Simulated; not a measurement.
# Na on the Ca site in CaF₂: how the atoms around it move

Na on the Ca site in CaF₂, a crystal with space group Fm3̄m: neutral, in a supercell of 81 atoms whose total spin moment was set to 1 μB. The atoms were relaxed with PBEsol.

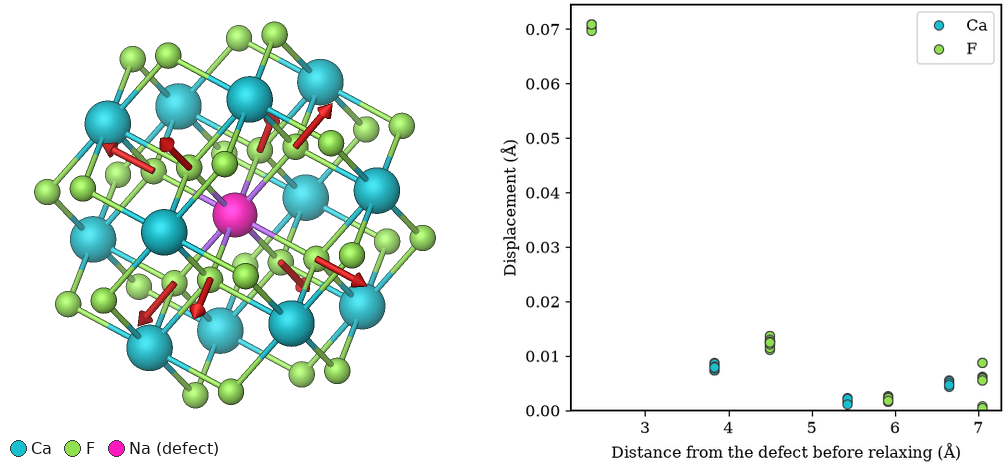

Left: the surroundings of the defect before relaxing, with arrows 21 times as long as the displacements. Right: how far each other atom moves.

The nearest neighbours of the Na atom are eight F. Their distance from it grows from 2.35 to 2.42 Å on average. The largest displacement of another atom is 0.07 Å; beyond 5.7 Å, half the shortest distance between a defect and its periodic image, no atom moves by more than 0.01 Å.

Run time: 5.3 min on 4 threads of Arm Neoverse V2, shared host (relaxation of atoms, PBEsol, spin-polarised, NaCa26F54, 81 atoms, k-mesh 1×1×1, cutoff 420 eV).
